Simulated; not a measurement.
In doubt: one-shot GW on d or f shells is unsure, so the values of those runs are not to be relied on.

A series of runs on Cs2AgBiF6 (Fm-3m).

```xyz
10
Lattice="0.0000 4.6741 4.6741 4.6741 0.0000 4.6741 4.6741 4.6741 0.0000" Properties=species:S:1:pos:R:3 pbc="T T T"
Cs    7.0111    7.0111    7.0111
Cs    2.3370    2.3370    2.3370
Ag    4.6741    4.6741    4.6741
Bi    0.0000    0.0000    0.0000
F     2.2554    4.6741    4.6741
F     4.6741    4.6741    2.2554
F     7.0927    4.6741    4.6741
F     4.6741    2.2554    4.6741
F     4.6741    7.0927    4.6741
F     4.6741    4.6741    7.0927
```

The cell and positions are those that the Materials Project relaxed with its own functionals (PBE, PBE+U or r2SCAN), kept fixed. Spin-orbit coupling is left out unless a run names it.

Gaps on one mesh (2×2×2 mesh, 851 empty bands, screening to 150 eV, PAW set soft_1 files) as the start is changed. Program: an electronic-structure code.

```csv
run,U (eV),start gap (eV),G0W0 gap (eV)
PBE,0,2.690,4.817
"PBE+U(Ag-d,6)",6,3.587,5.351
"PBE+U(Ag-d,10)",10,3.798,5.652
```

Q: Fit the last column against U by a straight line and predict the withheld run, PBE+U(Ag-d,3) (U = 3). How good is the prediction?

Least squares: the means are x = 5.333 and y = 5.273 eV; Σ(x − x̄)(y − ȳ) = 4.255 and Σ(x − x̄)² = 50.67, so the slope is 0.08397.

G0W0: 4.826 +0.0840 x eV, with an r.m.s. residual of 0.016 eV. It predicts 5.077 eV; the run gave 5.065 eV, a miss of −0.012 eV, 1 % of the range of the series. The prediction is good.

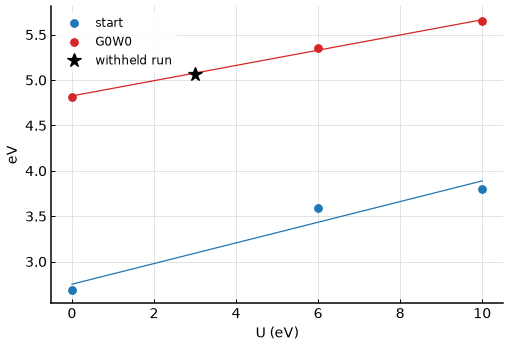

The fit and the withheld run.

The start's gap rises by 0.11 eV per unit and the G0W0 gap by 0.08 eV, 74 % of it: G0W0 removes part of the dependence on its start, not all.

Limits: not at the basis limit; d shell near the gap, gap tends to lie low; no spin-orbit coupling; coarse k mesh.

Wall times in the study that this comes from, which may hold more runs than are used here (G0W0, Cs2AgBiF6, 10 atoms, k-mesh 2×2×2, cutoff 420 eV, 851 empty bands, screening cutoff 150 eV, contour deformation), all on 1 × NVIDIA H100 80GB HBM3 (shared by up to 6 runs) with 2 threads of AMD EPYC 7R13 (Zen 3), shared host:

| level | runs | wall time |
| --- | --- | --- |
| PBE | 1 | 18 s |
| PBE+U | 3 | 17 to 21 s each |

[Paths, hosts, dates, memory and timing lines, banners, echoed tables and standing remarks are left out of the program output.]

[Logs are printed without paths, hosts, clocks, repeated set-up lines and the standing remarks that a program may print on its own settings, such as how far it seeks lower states.]

[Runs of the session that timed out or met a known fault of the program may be left out.]

[Cells called generated may have been cut or substituted from an entry of the Crystallography Open Database or the Materials Project.]

[Hosts, paths, dates, database ids (printed as entryN), source tags and the programs' standing remarks are cut or masked in the printed files.]
